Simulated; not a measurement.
Band-structure calculation, with input and output: Li3In2

The run: band-structure calculation of Li3In2 (R-3m, 5 atoms in the cell). Method and program: DFT PBE, scalar-relativistic, plane waves, PAW, no spin polarisation.

The structure was made by a generator, so it may or may not be a known phase. Figures and captions count atoms from 1; the log counts them from 0 in places.

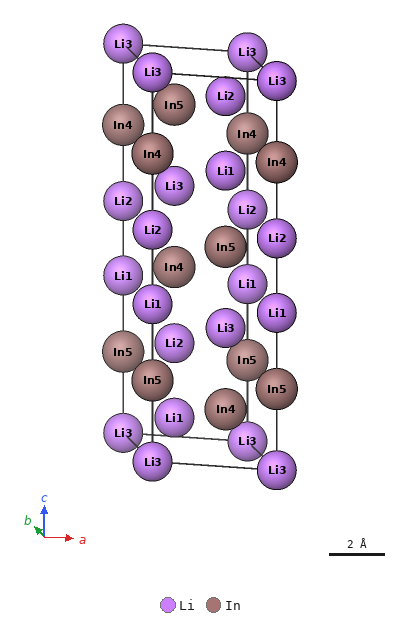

**Figure 1.** The structure as given in the input (spheres-only view of the cell 3 times as large as that of the calculation, set on its symmetry axes, seen slightly off an axis; atoms are numbered from 1 in the order of the input). An atom can appear more than once, as a periodic image.

Input:
```yaml
crystal:
  lattice:
    - [2.3845210686, 1.3767038808, 4.8907525573]
    - [-2.3845210686, 1.3767038808, 4.8907525573]
    - [0.0, -2.7534077617, 4.8907525573]
  atoms:
    - { symbol: Li, position: [0.4043263807, 0.4043263807, 0.4043263807] }
    - { symbol: Li, position: [0.5956736193, 0.5956736193, 0.5956736193] }
    - { symbol: Li, position: [0.0, 0.0, 0.0] }
    - { symbol: In, position: [0.7913015972, 0.7913015972, 0.7913015972] }
    - { symbol: In, position: [0.2086984028, 0.2086984028, 0.2086984028] }
basis:
  ecutwfc: 420
kpoints:
  mp_grid: { grid: [12, 12, 12] }
  band_path:
    path:
      - [[0.0, 0.0, 0.0], [0.5, 0.5, 0.5], [0.78050846, 0.21949154, 0.5]]
      - [[0.5, -0.21949154, 0.21949154], [0.5, 0.0, 0.0], [0.0, 0.0, 0.0], [0.35974577, -0.35974577, 0.0]]
      - [[0.64025423, 0.0, 0.35974577], [0.5, 0.0, 0.5], [0.0, 0.0, 0.0]]
    npoints: 14
hamiltonian:
  xc: pbe
scf:
  occupations: { method: gaussian, width: 0.1 }
  n_extra_bands: 12
output:
  forces: true
  stress: true
  eigenvalues: true
  populations: true
  dos: { projected: true, de: 0.02, nscf_kmesh: { grid: [15, 15, 15] } }
  bader: true
  write_density: true
  write_potential: true
  elf: true
  volumetric_format: npy
```

Command:
```bash
dft run input.yaml --threads 1 --pin off --max-ram 2560MiB --backend cpu --events-out ev --progress --plain --runs-dir out
```

The program's output:
```
scf.n_extra_bands = 12 over 18 filled bands (N_el = 35.0): the run solves 30 bands
Engine: dft, x86_64-unknown-linux-gnu
Pseudopotentials: kind: paw
Pseudopotential: Li, paw, valence charge 3, recommended cutoff 420 eV (normal), Li.paw
Pseudopotential: In, paw, valence charge 13, recommended cutoff 420 eV (normal), In.paw
Functional definition: PBE
  parameter kappa = 0.804
  parameter beta = 0.06672455060314922
  exchange = pbe_x(kappa = kappa, mu = beta*pi^2/3)
  correlation = pbe_c(beta = beta)
Crystal: 5 atoms, lattice volume = 96.332 Å³
Basis set: ecut = 420 eV, 1883 PW (Γ), exchange–correlation on 80×80×80 points (8 copies of the dense FFT grid, shifted against one another)
Bands: 30, of which v1, the nominal top of the filled ones, is band 18 counted from 1 (17 counted from 0)
Symmetry: 12 space group operations
Space group: R-3m (ITA 166), of the structure as read, at distance tolerance 4.6e-5 Å
k-points: 189 of 1728
Non-local potential: Li, projectors of the file, l = 0: 3, l = 1: 2, l = 2: 1
Non-local potential: In, projectors of the file, l = 0: 2, l = 1: 2, l = 2: 2, l = 3: 2
PAW form: soft (Blöchl's): semilocal exchange-correlation on the pseudo side does not see the compensation charge
PAW one-centre angular grid: Li, 110 points (default); XC on 64 Gauss nodes
PAW one-centre angular grid: In, 590 points (default); XC on 64 Gauss nodes
Initial density: superposition of atomic densities (neutral atoms: chi_scale 0, normalization atom), corrected by the library's trained network
Initial wavefunctions: pseudopotential atomic-orbital guess
Functional: x = pbe(κ = 0.804, μ = 0.2195149727645171), c = pbe(β = 0.06672455060314922)
SCF iter   1: F=—  HF=-11811.307582 eV  |F-HF|=—  |Δ(HF+E_count)|=         —  Δρ=1.70e-3  dr2=5.29e-3  ethr=1.77e-3  ⟨swp⟩=7.4  Hψ=29914  notcnv=0  defer=346
preconditioner: auto → Kerker (q_TF=auto, 2.305 Å⁻¹)  [metal: Δε(μ)=0.012 eV  Ē_g=16.944 eV  σ=0.100 eV  W_gap=0.07  n_scr=20 (ndim 8)  ℏωp=20.4 eV  f_vac=0.000  D(μ)=1.21/eV (n_scr^D=2)]
SCF iter   2: F=—  HF=-11811.304940 eV  |F-HF|=—  |Δ(HF+E_count)|=   2.64e-3  Δρ=1.22e-3  dr2=2.89e-3  ethr=1.51e-5  ⟨swp⟩=2.0  Hψ=9396  notcnv=0  defer=400
SCF iter   3: F=—  HF=-11811.304457 eV  |F-HF|=—  |Δ(HF+E_count)|=   4.83e-4  Δρ=7.03e-4  dr2=4.21e-4  ethr=8.25e-6  ⟨swp⟩=2.1  Hψ=7324  notcnv=0  defer=400
SCF iter   4: F=—  HF=-11811.304297 eV  |F-HF|=—  |Δ(HF+E_count)|=   1.60e-4  Δρ=3.09e-4  dr2=7.11e-5  ethr=1.20e-6  ⟨swp⟩=2.0  Hψ=7346  notcnv=0  defer=400
SCF iter   5: F=—  HF=-11811.304263 eV  |F-HF|=—  |Δ(HF+E_count)|=   3.42e-5  Δρ=6.36e-5  dr2=4.14e-6  ethr=2.03e-7  ⟨swp⟩=2.0  Hψ=6632  notcnv=0  defer=400
SCF iter   6: F=—  HF=-11811.304262 eV  |F-HF|=—  |Δ(HF+E_count)|=   1.00e-6  Δρ=1.23e-5  dr2=1.94e-7  ethr=1.18e-8  ⟨swp⟩=2.6  Hψ=7363  notcnv=0  defer=400
SCF iter   7: F=-11811.304262 eV  HF=-11811.304262 eV  |F-HF|=6.48e-9  |Δ(HF+E_count)|=   2.84e-8  Δρ=3.38e-6  dr2=1.18e-8  ethr=2.86e-10  ⟨swp⟩=13.1  Hψ=37079  notcnv=0
SCF 1 converged in 7 iterations: F = -11811.304262 eV  dr2 = 1.18e-8
  greatest PAW one-centre occupation: 1.000 electrons in one spin orbital (limit 2), on the Li atom at site 1 (counted from 0), in its partial waves of l = 0
NSCF: frozen V_eff on 101 k-points
NSCF: frozen V_eff on 344 k-points
SCF converged after 7 iterations
Free energy (F): -11811.304262 eV
Harris-Foulkes:  -11811.304262 eV  (|F-HF|=6.48e-9)
Internal energy: -11811.298210 eV  (E = F + TS)
E sigma→0 (E₀):  -11811.301236 eV
Entropy (-TS):   -0.006052 eV (-1.210 meV/atom)
Fermi energy:    6.553743 eV
--- Per-component energies (eV) ---
  E_band       = -366.188872
  E_kinetic    = 550.971197
  E_local      = -2962.964944  (includes V_loc(G=0)·N_el)
  E_nonlocal   = 631.764921
  E_hartree    = 1148.160957
  E_xc         = -463.685830
  E_vxc        = -241.258591  (∫ρ·V_xc dr)
  E_paw        = -8370.178130  (= ΣΔE_a)
  E_vpaw       = -641.018497  (= ΣTr[D̂ρ^β])
  E_aug_tail   = 0.000115  (compensation charges beyond the density's cutoff)
  E_ewald      = -2345.366496
  E_smearing   = -0.006052  (= −TS)
  E_closure    = 0.000000  (closes the sum)
  Σ components = -11811.304262   (vs F -11811.304262, Δ=0.00e0)
--- Forces (eV/Å), atoms counted from 1 ---
  atom   1  Li     0.00000000    -0.00000000     0.00165493
  atom   2  Li     0.00000000     0.00000000    -0.00165493
  atom   3  Li     0.00000000    -0.00000000     0.00000000
  atom   4  In     0.00000000    -0.00000000     0.00720581
  atom   5  In     0.00000000     0.00000000    -0.00720581
  max |Σ_I F_I| component: 6.07e-18 eV/Å
--- Stress (GPa, compression-positive) ---
       -0.033863       0.000000      -0.000000
        0.000000      -0.033863      -0.000000
        0.000000      -0.000000      -0.004137
  P = ⅓ Tr σ = -0.0240 GPa (-0.240 kbar)
--- Band table (eV; the first three rows and the last of 189) ---
  k-point 0: bands = ["-40.1229", "-39.9114", "-39.9016", "-8.0437", "-8.0437", "-7.9262", "-7.9262", "-7.8470", "-7.7691", "-7.6401", "-7.6401", "-7.5856", "-7.5856", "-1.4303", "4.6049", "5.7074", "7.2220", "7.2220", "8.0561", "8.8732", "8.8732", "10.2184", "10.2184", "11.1080", "11.1390", "11.1390", "12.6224", "13.4185", "18.9281", "19.0028"]
  k-point 1: bands = ["-40.1228", "-39.9113", "-39.9017", "-8.0442", "-8.0418", "-7.9235", "-7.9190", "-7.8438", "-7.7725", "-7.6471", "-7.6442", "-7.5860", "-7.5834", "-1.3712", "4.4757", "5.7974", "6.5440", "7.0308", "8.3322", "9.1295", "9.1666", "9.7506", "9.9296", "11.2256", "11.4430", "11.7924", "12.9011", "13.5927", "17.7590", "18.9089"]
  k-point 2: bands = ["-40.1228", "-39.9113", "-39.9018", "-8.0445", "-8.0350", "-7.9185", "-7.8998", "-7.8331", "-7.7830", "-7.6644", "-7.6524", "-7.5900", "-7.5799", "-1.1944", "4.0645", "5.5708", "6.2659", "6.6738", "8.2152", "8.9153", "9.0008", "9.9881", "10.3457", "11.3365", "12.1061", "12.8765", "13.6785", "14.0182", "16.7660", "18.7322"]
  k-point 188: bands = ["-40.1228", "-39.9095", "-39.9035", "-8.0341", "-8.0341", "-7.9206", "-7.9206", "-7.8469", "-7.7632", "-7.6414", "-7.6414", "-7.5984", "-7.5984", "-0.9614", "1.9161", "7.2066", "7.2066", "7.8511", "7.8511", "8.0459", "9.9564", "11.0036", "11.0301", "11.0301", "13.3541", "13.3936", "13.8149", "13.8149", "15.8978", "15.8978"]
--- Löwdin populations: 5 sites ---
  site symbol       q [e]
     0     Li      2.3541
     1     Li      2.3541
     2     Li      2.3312
     3     In     13.8673
     4     In     13.8673
  spilling = 0.006461 (of n_electrons = 35.000000)
--- Bader charges: 5 sites ---
  site symbol  charge [e]  shift [e]
     0     Li      0.8241     0.0005
     1     Li      0.8241     0.0005
     2     Li      0.8375     0.0002
     3     In     -1.2428     0.0006
     4     In     -1.2428     0.0006
  estimated error of the sums over rays = 3.1e-4 e
```

File bader_charges.tsv:
```
# site	symbol	x_ang	y_ang	z_ang	partial_charge_e	electrons	volume_ang3	relative_density_drop	shared_charge_e	partial_wave_shift_e
# quadrature_error_electrons = 3.1e-4
0	Li	0.0000	0.0000	5.9324	0.82405	2.17595	4.22	-	0.82405	0.00052
1	Li	0.0000	0.0000	8.7399	0.82406	2.17594	4.22	-	0.82406	0.00052
2	Li	0.0000	0.0000	0.0000	0.83748	2.16252	4.51	-	0.83748	0.00022
3	In	0.0000	0.0000	11.6102	-1.24278	50.24278	41.70	-	-1.24278	0.00062
4	In	0.0000	0.0000	3.0621	-1.24282	50.24282	41.70	-	-1.24282	0.00062
```

File populations.tsv:
```
# site	symbol	l	j	q
# orbitals = lowdin
# n_electrons = 35.000000
# spilling = 0.006461
0	Li	0_1S	-	1.948237
0	Li	0_2S	-	0.405856
1	Li	0_1S	-	1.948237
1	Li	0_2S	-	0.405856
2	Li	0_1S	-	1.960226
2	Li	0_2S	-	0.370932
3	In	0_5S	-	1.245736
3	In	1_5P	-	2.637344
3	In	2_4D	-	9.984174
4	In	0_5S	-	1.245736
4	In	1_5P	-	2.637344
4	In	2_4D	-	9.984174
```

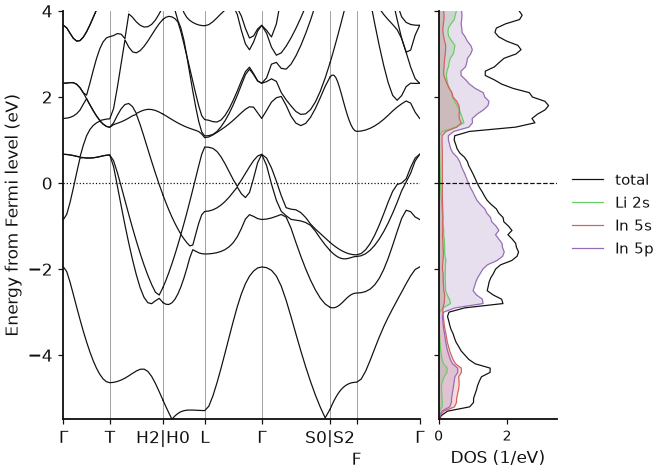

**Figure 2.** Band structure along Γ–T–H2|H0–L–Γ–S0|S2–F–Γ and density of states (projected on Löwdin-orthogonalised atomic shells), with energies from the Fermi level. Bands cross the Fermi level: a metal at this level of theory.

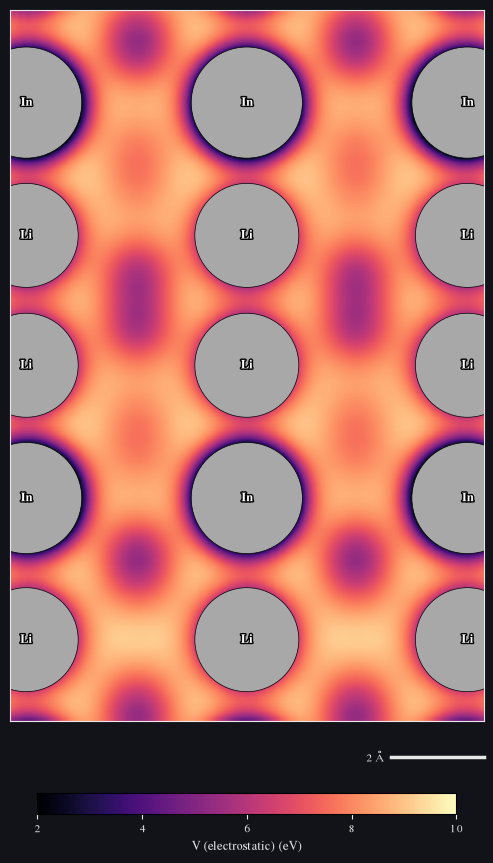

**Figure 3.** Electrostatic potential (local pseudopotential plus Hartree) felt by an electron on the (010) plane of the conventional cell. Grey discs, where drawn, cover atomic cores. The section cuts through Li and In sites. Outside the cores the potential energy rises away from the atoms and is highest about 1.7 Å from the nearest atoms; outside the discs it spans about 7 eV, and its zero is arbitrary. The fields are those of the smooth PAW valence density.

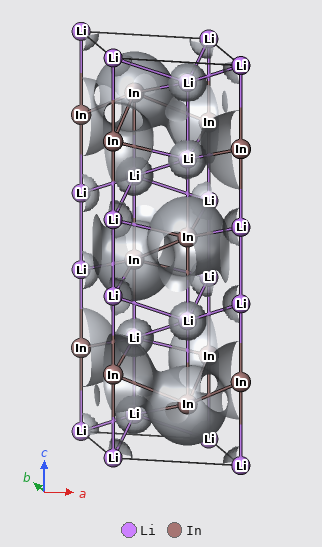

**Figure 4.** Isosurface of the valence pseudo-density at 0.15 e/Å³ (grey), seen slightly off an axis. Sticks mark near contacts. The outline is the cell set on symmetry axes. At this value the density is joined into sheets; it holds about 85 % of the electrons treated as valence (semicore included). It is pinched off along the Li–Li (2.81 Å), Li–In (2.86 Å) and Li–Li (2.94 Å) contacts. On the grid the lowest density along these lines, outside the cores, is 0.05 e/Å³ (Li–Li, 2.81 Å), 0.08 e/Å³ (Li–In, 2.86 Å), 0.22 e/Å³ (In–In, 3.02 Å) and 0.05 e/Å³ (Li–Li, 2.94 Å).

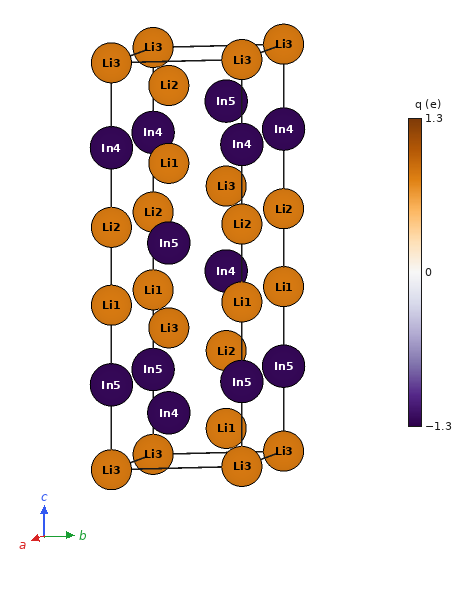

**Figure 5.** Bader charges, as the colour of each atom (spheres-only view of the cell 3 times as large as that of the calculation, set on its symmetry axes, seen slightly off an axis; atoms are numbered from 1 in the order of the input). By element: Li +0.82 to +0.84 and In −1.24 e.

Summary:

- outcome: converged
- space group (tolerance 0.01 Å): R-3m (166)
- electrons treated: 35
- free energy: −11811.3043 eV
- Fermi energy: 6.554 eV
- gap on the k-point mesh: none (metallic)
- pressure: −0.02 GPa
- largest force (length of the vector): 0.007 eV/Å
- hardware: 1 thread of Intel Xeon @ 2.50GHz (Skylake/Cascade Lake), 189 GiB of memory available, shared host
- wall time: 4 min
- peak memory: 0.88 GiB
